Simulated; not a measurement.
## Phonons of SiC (Moissanite, P6_3mc) against volume

Aim: how do the optical modes of SiC (Moissanite, P6_3mc) move with volume?

Method: DFT LDA, scalar-relativistic, plane waves, PAW; PAW set soft_1.

### 1. The starting structure

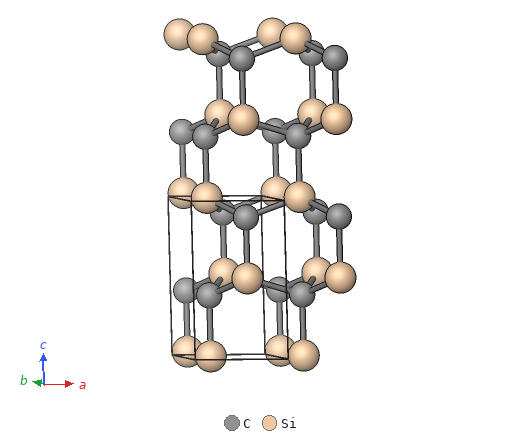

The cell as given, slightly off an axis (carbon grey, silicon light orange). 2×2×2 cells are drawn. Some periodic images of atoms are drawn too.

Coordinates:

```cif
data_structure
_symmetry_space_group_name_H-M 'P6_3mc'
_symmetry_Int_Tables_number 186
_cell_length_a 3.0760
_cell_length_b 3.0760
_cell_length_c 5.0480
_cell_angle_alpha 90.000
_cell_angle_beta 90.000
_cell_angle_gamma 120.000
_cell_volume 41.36
loop_
_atom_site_label
_atom_site_type_symbol
_atom_site_symmetry_multiplicity
_atom_site_Wyckoff_symbol
_atom_site_fract_x
_atom_site_fract_y
_atom_site_fract_z
_atom_site_occupancy
C1 C 2 b 0.33333 0.66667 0.38500 1
Si1 Si 2 b 0.33333 0.66667 0.00000 1
```

### 2. A rough relaxation first

A rough relaxation comes first, because large forces or stress need no tight tolerances yet.

Contents of input.yaml:

```yaml
crystal:
  lattice:
    - [3.076, 0.0, 0.0]
    - [-1.538, 2.663894142, 0.0]
    - [0.0, 0.0, 5.048]
  atoms:
    - { symbol: C, position: [0.33333333, 0.66666667, 0.385] }
    - { symbol: C, position: [0.66666667, 0.33333333, 0.885] }
    - { symbol: Si, position: [0.33333333, 0.66666667, 0.0] }
    - { symbol: Si, position: [0.66666667, 0.33333333, 0.5] }
kpoints:
  mp_grid: { grid: [9, 9, 4] }
hamiltonian:
  xc: lda
  pseudopotentials: { kind: paw, paw: { folder: soft_1 }, xc_functional: pbe }
scf:
  occupations: { method: gaussian, width: 0.1 }
output:
  forces: true
  stress: true
  eigenvalues: true
relax:
  adjacent_minimum: "off"
  f_tol: 0.05
  max_steps: 80
  cell: { stress_tol: 0.5 }
```

Command:

```console
$ dft run input.yaml --threads 4 --pin off --max-ram 16384MiB --backend cpu --events-out ev --progress --plain --runs-dir out
```

Numbers of over 12 decimals in the logs are rounded to 6 here.

What it wrote:

```text
The last accepted step is kept in <dir> (removed where the run ends without a failure and the disk answers)
Engine: dft, x86_64-unknown-linux-gnu
Pseudopotentials: kind: paw
Pseudopotential: C, paw, valence charge 4, recommended cutoff 420 eV (normal), soft_1/C.paw
Pseudopotential: Si, paw, valence charge 4, recommended cutoff 420 eV (normal), soft_1/Si.paw
Functional definition: SPW92
[...]
cell:  # Å, volume = 40.5796 Å³
    - [3.056684, 0.0, 0]
    - [-1.528342, 2.647166, 0]
    - [0, 0.0, 5.015059]
  atoms:
    - { symbol: C, position: [0.333333, 0.666667, 0.380437] }
    - { symbol: C, position: [0.666667, 0.333333, 0.880437] }
    - { symbol: Si, position: [0.333333, 0.666667, 0.00456301] }
    - { symbol: Si, position: [0.666667, 0.333333, 0.504563] }
[key lines of the parts left out:]
SCF converged after 4 iterations
Free energy (F): -1704.401506 eV
Fermi energy:    10.706527 eV
P = ⅓ Tr σ = 0.0037 GPa (0.037 kbar)
```

Wall time 1.9 s (4 threads of Intel Xeon 6975P-C (Granite Rapids), shared host); peak memory 0.36 GiB.

Step by step:

```tsv
step	energy less that of the first step (eV)	largest force component (eV/Å)	pressure (GPa)	volume (Å³)
1	0.0000	0.7317	-3.97	41.36
2	-0.0293	0.4338	-1.82	40.95
3	-0.0421	0.1659	1.22	40.38
4	-0.0464	0.0018	0.04	40.58
5*	-0.0455	0.0017	0.00	40.58
```

Relaxation steps marked * repeat the geometry before them on a plane-wave basis chosen anew for their cell, so energy and pressure can jump there.

The run keeps the 12 symmetry operations that it works with, so distortions that break them were not tested.

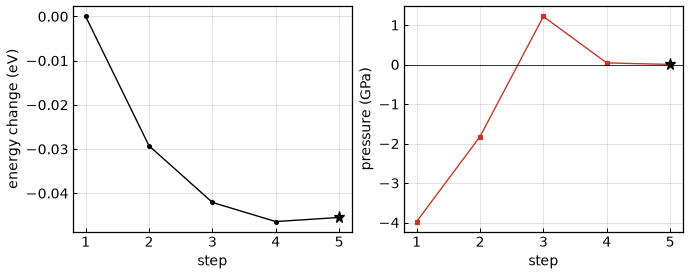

Energy and pressure along the relaxation. Stars mark steps on a basis chosen anew.

```tsv
conventional cell, symmetrised	before	after	change
a (Å)	3.076	3.057	-0.6 %
b (Å)	3.076	3.057	-0.6 %
c (Å)	5.048	5.015	-0.7 %
volume (Å³/atom)	10.34	10.14	-1.9 %
```

The atoms that moved most (Å, as changes of fractional coordinates times the final cell):

```tsv
atom	dx	dy	dz	length
C2	0.000	0.000	-0.023	0.023
Si3	0.000	0.000	0.023	0.023
Si4	0.000	0.000	0.023	0.023
C1	0.000	0.000	-0.023	0.023
```

Final coordinates:

```xyz
4
Lattice="3.0567 0.0000 0.0000 -1.5283 2.6472 0.0000 0.0000 0.0000 5.0151" Properties=species:S:1:pos:R:3 pbc="T T T"
C     0.0000    1.7648    1.9079
C     1.5283    0.8824    4.4154
Si    0.0000    1.7648    0.0229
Si    1.5283    0.8824    2.5304
```

A gap read on the k-mesh alone can miss the band edges.

This step gave:

| Quantity | Value |
| --- | --- |
| pressure | 0.003655 GPa |
| gap on the k-mesh | 2.135 eV |
| volume per atom | 10.14 Å³ |

In this step the volume went from 10.34 to 10.14 Å³/atom.

### 3. Bringing the structure to rest

The cell and atoms are relaxed, since residual forces and stress would shift the frequencies.

input.yaml, the sections that differ from step 2:

```yaml
crystal:
  lattice:
    - [3.0566838269, 0.0, 0.0]
    - [-1.5283419135, 2.6471658454, 0.0]
    - [0.0, 0.0, 5.0150588832]
  atoms:
    - { symbol: C, position: [0.3333333333, 0.6666666667, 0.3804369878] }
    - { symbol: C, position: [0.6666666667, 0.3333333333, 0.8804369878] }
    - { symbol: Si, position: [0.3333333333, 0.6666666667, 0.0045630122] }
    - { symbol: Si, position: [0.6666666667, 0.3333333333, 0.5045630122] }
kpoints:
  mp_grid: { grid: [12, 12, 6] }
scf:
  occupations: { method: gaussian, width: 0.02 }
relax:
  adjacent_minimum: "off"
  f_tol: 0.005
  max_steps: 80
  cell: { stress_tol: 0.05 }
# hamiltonian, output: as in step 2
```

What it wrote:

```text
[...]
Crystal: 4 atoms, lattice volume = 40.580 Å³
Basis set: ecut = 420 eV, 785 PW (Γ)
Bands: 12, of which v1, the nominal top of the filled ones, is band 8 counted from 1 (7 counted from 0)
Symmetry: 12 space group operations
[...]
k-points: 76 of 864 (time reversal used)
[...]
--- Relaxed structure (2 steps of the walk, 2 accepted, 1 SCFs on fresh bases) ---
[...]
cell:  # Å, volume = 40.5799 Å³
    - [3.056307, 2.886395765539431e-11, 0]
    - [-1.528154, 2.646840, 0]
    - [0, 0.0, 5.016329]
  atoms:
    - { symbol: C, position: [0.333333, 0.666667, 0.380397] }
    - { symbol: C, position: [0.666667, 0.333333, 0.880397] }
    - { symbol: Si, position: [0.333333, 0.666667, 0.00460291] }
    - { symbol: Si, position: [0.666667, 0.333333, 0.504603] }
[key lines of the parts left out:]
SCF converged after 4 iterations
Free energy (F): -1704.401406 eV
Fermi energy:    10.705829 eV
P = ⅓ Tr σ = 0.0027 GPa (0.027 kbar)
```

Elapsed: 1.9 s, on 4 threads; peak memory 0.42 GiB; 6.6 s of CPU time.

Little changed from the start: no atom moved by 0.005 Å and no cell edge by 0.1 %.

This step gave:

| Item | Value |
| --- | --- |
| pressure | 0.002704 GPa |
| gap on the k-mesh | 2.130 eV |

In this step the volume went from 10.14 to 10.14 Å³/atom.

### 4. Tight relaxation

Phonons need small forces and stress, so the relaxation is finished with tight tolerances on 12×12×6 k points.

input.yaml, the sections that differ from step 3:

```yaml
crystal:
  lattice:
    - [3.0563073497, 0.0, 0.0]
    - [-1.5281536749, 2.6468398066, 0.0]
    - [0.0, 0.0, 5.016329206]
  atoms:
    - { symbol: C, position: [0.3333333333, 0.6666666667, 0.3803970945] }
    - { symbol: C, position: [0.6666666667, 0.3333333333, 0.8803970945] }
    - { symbol: Si, position: [0.3333333333, 0.6666666667, 0.0046029055] }
    - { symbol: Si, position: [0.6666666667, 0.3333333333, 0.5046029055] }
scf:
  occupations: { method: fixed }
relax:
  adjacent_minimum: "off"
  f_tol: 0.001
  max_steps: 60
  cell: { stress_tol: 0.01 }
# kpoints, hamiltonian, output: as in step 3
```

What it wrote:

```text
[...]
Crystal: 4 atoms, lattice volume = 40.580 Å³
Basis set: ecut = 420 eV, 785 PW (Γ)
Bands: 12, of which v1, the nominal top of the filled ones, is band 8 counted from 1 (7 counted from 0)
Symmetry: 12 space group operations
[...]
k-points: 76 of 864 (time reversal used)
[...]
--- Relaxed structure (2 steps of the walk, 2 accepted, 1 SCFs on fresh bases) ---
[...]
cell:  # Å, volume = 40.5801 Å³
    - [3.056432, 2.8868723104150827e-11, 0]
    - [-1.528216, 2.646948, 0]
    - [0, 0, 5.015947]
  atoms:
    - { symbol: C, position: [0.333333, 0.666667, 0.380408] }
    - { symbol: C, position: [0.666667, 0.333333, 0.880408] }
    - { symbol: Si, position: [0.333333, 0.666667, 0.00459217] }
    - { symbol: Si, position: [0.666667, 0.333333, 0.504592] }
[key lines of the parts left out:]
SCF converged after 4 iterations
Free energy (F): -1704.401407 eV
Fermi energy:    9.640155 eV
P = ⅓ Tr σ = 0.0012 GPa (0.012 kbar)
```

It took 1.7 s on 4 threads; peak memory 0.41 GiB.

Little changed from the start: no atom moved by 0.005 Å and no cell edge by 0.1 %.

This step gave:

```yaml
pressure: 0.001228 GPa
gap_on_the_k_mesh: 2.132 eV
volume_per_atom: 10.15 Å³
```

The largest force component left is 0.61 meV/Å and the pressure is 0.001 GPa, within the tolerances set. The cell now holds 10.15 Å³/atom.

### 5. Modes at rest

The modes at rest are the reference of the series, and the response to a field gives the dielectric tensor and the Born charges.

input.yaml, the sections that differ from step 4:

```yaml
crystal:
  lattice:
    - [3.0564320082, 0.0, 0.0]
    - [-1.5282160041, 2.646947764, 0.0]
    - [0.0, 0.0, 5.0159470875]
  atoms:
    - { symbol: C, position: [0.3333333333, 0.6666666667, 0.3804078263] }
    - { symbol: C, position: [0.6666666667, 0.3333333333, 0.8804078263] }
    - { symbol: Si, position: [0.3333333333, 0.6666666667, 0.0045921737] }
    - { symbol: Si, position: [0.6666666667, 0.3333333333, 0.5045921737] }
output:
  eigenvalues: true
phonons:
  method: dfpt
  dielectric: true
  rigid_motions: translations
  raman: true
# kpoints, hamiltonian, scf: as in step 4
# relax: removed
```

What it wrote:

```text
[...]
Crystal: 4 atoms, lattice volume = 40.580 Å³
Basis set: ecut = 420 eV, 785 PW (Γ), exchange–correlation on 48×48×72 points (8 copies of the dense FFT grid, shifted against one another)
Bands: 12, of which v1, the nominal top of the filled ones, is band 8 counted from 1 (7 counted from 0)
Symmetry: 12 space group operations
k-points: 242 of 864 (irreducible under 2 space group operations, time reversal used)
[...]
SCF iter   1: F=—  HF=-1707.609026 eV  |F-HF|=—  |Δ(HF+E_count)|=         —  Δρ=1.42e-1  dr2=9.81e0  ethr=3.10e-3  ⟨swp⟩=4.4  Hψ=16995  notcnv=0  defer=445
[...]
SCF iter   9: F=-1704.401408 eV  HF=-1704.401408 eV  |F-HF|=4.55e-13  |Δ(HF+E_count)|=  3.64e-11  Δρ=4.69e-8  dr2=6.56e-13  ethr=1.00e-12  ⟨swp⟩=8.7  Hψ=20404  notcnv=0
SCF 1 converged in 9 iterations: F = -1704.401408 eV  dr2 = 6.56e-13
[...]
DFPT response loops at Γ: preconditioner auto → Resta (q_TF=auto, 2.336 Å⁻¹)  ε∞=5.3 (no band partly filled); β = 1.00, the filter's whole step (`scf.mixing.beta` (0.50) is not read by the response loops at its default; to damp them type it under 1.00, their step now; it binds the ground state too); Broyden in place of MSR1
── the response to a field inside a basis, on 14×14×8 k-points: an SCF that follows is theirs, and a resumed run solves both again ──
Bands: 9, of which v1, the nominal top of the filled ones, is band 8 counted from 1 (7 counted from 0)
k-points: 224
[...]
Eigensolver: Dense (224 Hₖ)
SCF iter   1: F=—  HF=-1704.403708 eV  |F-HF|=—  |Δ(HF+E_count)|=         —  Δρ=1.31e-4  dr2=1.24e-6  ethr=1.00e-1
[...]
SCF iter   5: F=-1704.403708 eV  HF=-1704.403708 eV  |F-HF|=4.55e-13  |Δ(HF+E_count)|=  2.80e-11  Δρ=1.17e-7  dr2=2.24e-12  ethr=2.35e-12
SCF 1 converged in 5 iterations: F = -1704.403708 eV  dr2 = 2.24e-12
[...]
SCF converged after 9 iterations
Free energy (F): -1704.401408 eV
[...]
Internal energy: -1704.401408 eV  (E = F + TS)
E sigma→0 (E₀):  -1704.401408 eV
Fermi energy:    9.640155 eV
[...]
--- Band table (eV; the first three rows and the last of 242) ---
  k-point 0: bands = [... 4 lower, 8.3135, 9.5267, 9.6402, 9.6402, 14.5563, 16.0396, 16.3138, 16.3138]
  k-point 1: bands = [... 4 lower, 8.3901, 8.7972, 9.5368, 9.5368, 14.6801, 16.3578, 16.3578, 16.5550]
  k-point 2: bands = [... 4 lower, 8.6071, 8.6071, 9.2664, 9.2664, 15.0454, 16.3700, 16.5590, 16.5590]
  k-point 241: bands = [... 4 lower, 4.9245, 4.9245, 7.5692, 7.5692, 14.4635, 14.4635, 16.5018, 16.5018]
--- Phonons (Γ-DFPT): 4 representative perturbations + reference, on 242 of 864 k-points (Σ response iterations 12) ---
  k mesh reduced under 2 symmetry operations, with k and −k counted as one. Each operation leaves every solved perturbation unchanged. A smaller set is not considered because the run solves the response to a homogeneous field
  ASR residual: 2.888e-5 → 0.000e0 eV/Å²; symmetrization residual: 5.070e-7 eV/Å²
  ASR residual per site (eV/Å²): 2.89e-5 2.89e-5 9.82e-6 9.82e-6
  Γ frequencies (cm⁻¹): 0.00 0.00 0.00 257.97 257.97 599.32 767.89 767.89 771.26 801.33 801.33 841.08
  ε∞ (high-frequency dielectric tensor):
        6.892422    -0.000000    -0.000000
       -0.000000     6.892422    -0.000000
       -0.000000    -0.000000     7.243546
  ε⁰ (static dielectric tensor: ions relaxed, cell fixed):
       10.149900    -0.000000    -0.000000
       -0.000000    10.149900    -0.000000
       -0.000000    -0.000000    11.296693
  ε⁰ − ε∞ (ionic part):
        3.257478    -0.000000    -0.000000
       -0.000000     3.257478    -0.000000
       -0.000000    -0.000000     4.053147
  softest optical mode at Γ: 257.97 cm⁻¹; the repairs (sum rule, projections) moved no ω² at Γ by more than (0.89 cm⁻¹)²
  Born effective charges Z* (e; rows j = field, columns β = displacement):
    site 0:
        -2.69375    0.00000    0.00000
         0.00000   -2.69375   -0.00000
         0.00000    0.00000   -2.89202
    site 1:
        -2.69375    0.00000    0.00000
         0.00000   -2.69375    0.00000
         0.00000    0.00000   -2.89202
    site 2:
         2.69375   -0.00000   -0.00000
        -0.00000    2.69375    0.00000
        -0.00000   -0.00000    2.89202
    site 3:
         2.69375   -0.00000   -0.00000
        -0.00000    2.69375   -0.00000
        -0.00000   -0.00000    2.89202
  Z* charge neutrality: 5.028e-3 e pre-enforcement
  solved inside a basis spanned on kpoints, on 14×14×8 k-points transformed towards the longest dipole: ε∞ is read to err by 3.2e-2, Z* by 2.1e-2 e (field_mesh: kpoints solves on kpoints); Z* is corrected for what the basis lacks
  Raman tensors (in the event stream and the table raman_tensors.tsv): an entry may err by 1.8e-2 Å², one of the second-order susceptibility by 5.6e-2 pm/V (basis, points and sum rule); their sum over the sites missed zero by 8.079e-5 Å² ahead of its enforcement
  optical modes at Γ without the LO–TO term, one row a degenerate level:
      ω (cm⁻¹)  modes    IR ((D/Å)²/amu)  static Raman (Å⁴/amu)  depolarisation
        257.97      2             0.0000                 0.1552           0.750
        599.32      1             0.0000                 0.0000               —
        767.89      2             0.0000                19.7920           0.750
        771.26      1            45.8715                58.5369           0.748
        801.33      2            79.5950                16.6779           0.750
        841.08      1             0.0000                 0.0000               —
  optical modes at Γ + LO–TO along q̂ = [1.0000, 0.0000, 0.0000]:
      ω (cm⁻¹)  modes    IR ((D/Å)²/amu)  static Raman (Å⁴/amu)  depolarisation
        257.97      2             0.0000                 0.1552           0.750
        599.32      1             0.0000                 0.0000               —
        767.89      2             0.0000                19.7920           0.750
        771.26      1            45.8715                58.5369           0.748
        801.33      1            39.7975                 8.3389           0.750
        841.08      1             0.0000                 0.0000               —
        972.42      1            39.7975                35.6658           0.750
  optical modes at Γ + LO–TO along q̂ = [0.0000, 1.0000, 0.0000]:
      ω (cm⁻¹)  modes    IR ((D/Å)²/amu)  static Raman (Å⁴/amu)  depolarisation
        257.97      2             0.0000                 0.1552           0.750
        599.32      1             0.0000                 0.0000               —
        767.89      2             0.0000                19.7920           0.750
        771.26      1            45.8715                58.5369           0.748
        801.33      1            39.7975                 8.3389           0.750
        841.08      1             0.0000                 0.0000               —
        972.42      1            39.7975                35.6658           0.750
  optical modes at Γ + LO–TO along q̂ = [0.0000, 0.0000, 1.0000]:
      ω (cm⁻¹)  modes    IR ((D/Å)²/amu)  static Raman (Å⁴/amu)  depolarisation
        257.97      2             0.0000                 0.1552           0.750
        599.32      1             0.0000                 0.0000               —
        767.89      2             0.0000                19.7920           0.750
        801.33      2            79.5950                16.6779           0.750
        841.08      1             0.0000                 0.0000               —
        963.16      1            45.8715               113.9158           0.708
```

The job ended after 60 s (4 threads; peak memory 1.5 GiB; 3.8 min of CPU time).

Numbers from this step:

```yaml
sum_rule_residual_before_enforcement: 2.89e-5 eV/Å²
miss_of_the_charge_sum_rule: 0.005028 e
estimated_error_of_the_dielectric_tensor: 0.03188
estimated_error_of_the_born_charges: 0.02090 e
point_group: 6mm
highest_optical_zone_centre_mode_no_lo_to_term: 841.1 cm⁻¹
lowest_optical_zone_centre_mode: 258.0 cm⁻¹
mean_high_frequency_dielectric_constant: 7.009
largest_born_charge_in_size_third_of_the_trace: -2.760 e
mean_static_dielectric_constant: 10.53
highest_mode_moved_by_the_lo_to_term: 972.4 cm⁻¹
```

Without the LO-TO term. Patterns of degenerate modes are one choice out of their space. Modes at Γ, with each element's share of the kinetic energy:

```tsv
mode	frequency (cm⁻¹)	symmetry	C %	Si %
1	0.0	acoustic	30	70
2	0.0	acoustic	30	70
3	0.0	acoustic	30	70
4	258.0	E2	26	74
5	258.0	E2	26	74
6	599.3	B1	0	100
7	767.9	E2	74	26
8	767.9	E2	74	26
9	771.3	A1	70	30
10	801.3	E1	70	30
11	801.3	E1	70	30
12	841.1	B1	100	0
```

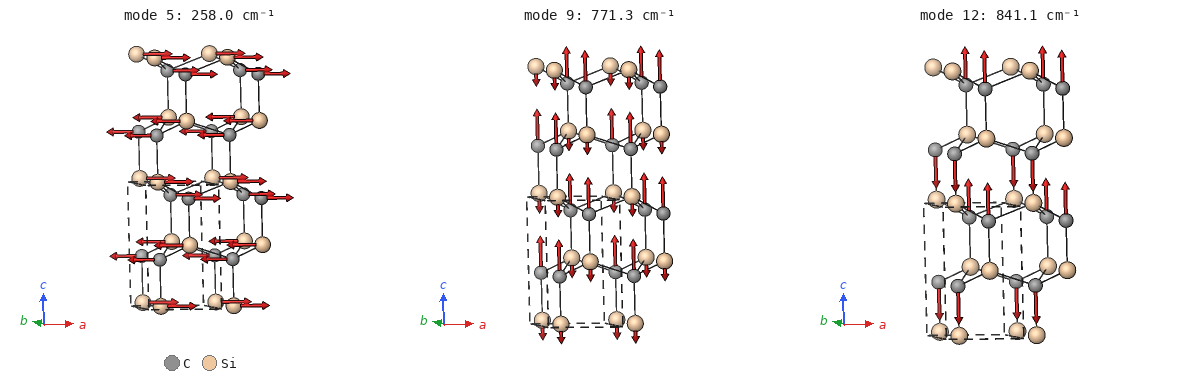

Displacement patterns of modes 5, 9 and 12 at Γ; arrows are exaggerated. 2×2×2 cells are drawn. Some periodic images of atoms are drawn too.

Optical modes at the zone centre, without and with the macroscopic field of the longitudinal modes; each column is sorted by frequency, so a row need not hold one and the same mode. Modes with and without the field, by row:

```tsv
rank among optical modes	no field (cm⁻¹)	q along (1, 0, 0) (cm⁻¹)	q along (0, 0, 1) (cm⁻¹)
1	258	258	258
2	258	258	258
3	599.3	599.3	599.3
4	767.9	767.9	767.9
5	767.9	767.9	767.9
6	771.3	771.3	801.3
7	801.3	801.3	801.3
8	801.3	841.1	841.1
9	841.1	972.4	963.2
```

Born charge (rows field, columns displacement) (e), principal values of the symmetric part by kind of site:

```tsv
atom	atoms with these values	low	middle	high	mean
C1	2	-2.89	-2.69	-2.69	-2.76
Si3	2	2.69	2.69	2.89	2.76
```

In full for Si3:

```
2.69 0.00 0.00
0.00 2.69 0.00
0.00 0.00 2.89
```

High-frequency dielectric tensor:

```
6.89 0.00 0.00
0.00 6.89 0.00
0.00 0.00 7.24
```

Static dielectric tensor (ions relaxed, fixed cell):

```
10.15  0.00  0.00
 0.00 10.15  0.00
 0.00  0.00 11.30
```

Transverse modes. Infrared lines, with heights relative to the strongest:

```tsv
position (cm⁻¹)	label	relative intensity
258	E2	0.0
599	B1	0.0
768	E2	0.0
771	A1	58
801	E1	100
841	B1	0.0
```

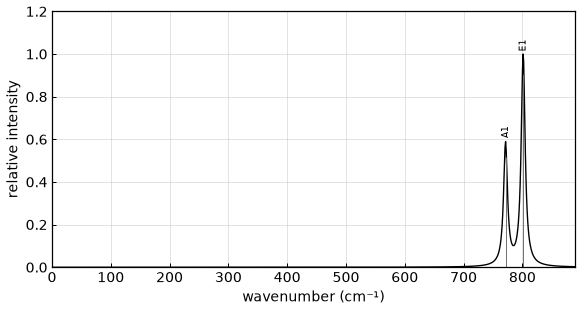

The infrared spectrum, broadened with Lorentzians of width 8 cm⁻¹; bars mark the lines.

Activity x (w_L - w)^4 (n + 1)/w, 532 nm, 300 K; modes without the macroscopic field alone. Lines of the Raman spectrum (strongest = 100):

```tsv
position (cm⁻¹)	label	relative intensity
258	E2	1.2
599	B1	0.0
768	E2	34
771	A1	100
801	E1	27
841	B1	0.0
```

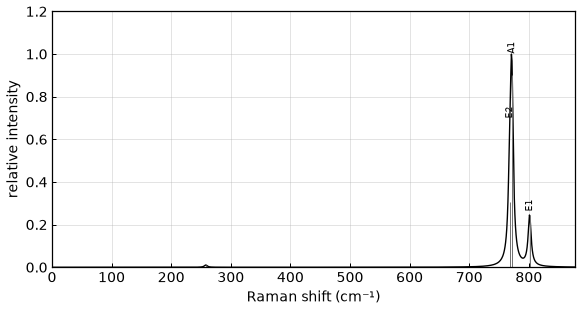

The Raman spectrum, broadened with Lorentzians of width 6 cm⁻¹; bars mark the lines.

Before it was imposed, the acoustic sum rule was missed by 2.9e-5 eV/Å² and the charge sum rule by 0.0050 e. Small misses are needed for a sound result but don't prove that mesh and cutoff are converged. The lowest optical mode is real, 258 cm⁻¹.

(Part 1 of 2 ends here.)

[Logs are printed without paths, hosts, clocks, repeated set-up lines and the standing remarks that a program may print on its own settings, such as how far it seeks lower states.]

[Hosts, paths, dates, database ids (printed as entryN), source tags and the programs' standing remarks are cut or masked in the printed files.]
